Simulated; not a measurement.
# KTaO₃: crystal structure

KTaO₃ (space group Pm3̄m, No. 221); a = 3.952 Å. Cell and atoms were relaxed with LDA.

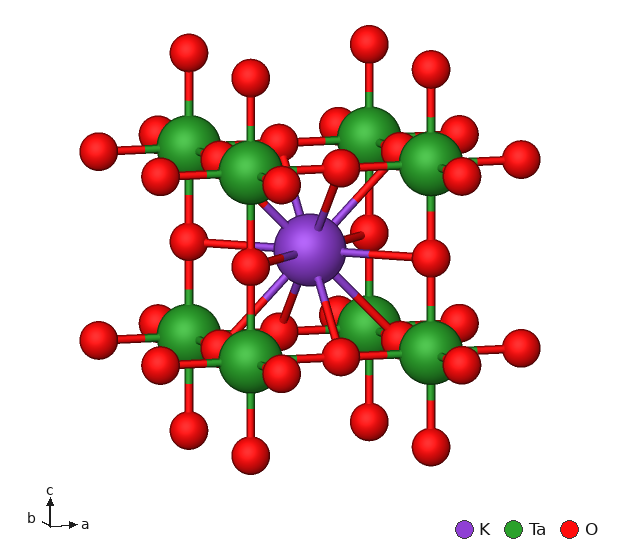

Atoms beyond the cell are drawn where they complete the neighbours of those inside.

Around each K lie twelve O, at the corners of a regular cuboctahedron, 2.79 Å away. Each Ta has six O neighbours, 1.98 Å away, at the corners of a regular octahedron. The KO₁₂ cuboctahedra share faces and corners with one another. The TaO₆ octahedra share corners with one another. Each O is bound to four K and two Ta. The bonds link all atoms into one three-dimensional net.

The conventional cell holds 1 formula unit in 61.7 Å³, which makes a density of 7.21 g/cm³.

Run time: 11 s on 2 threads of Arm Neoverse N1, shared host (cell relaxation, LDA, KTaO3, 5 atoms, k-mesh 7×7×7, cutoff 420 eV).
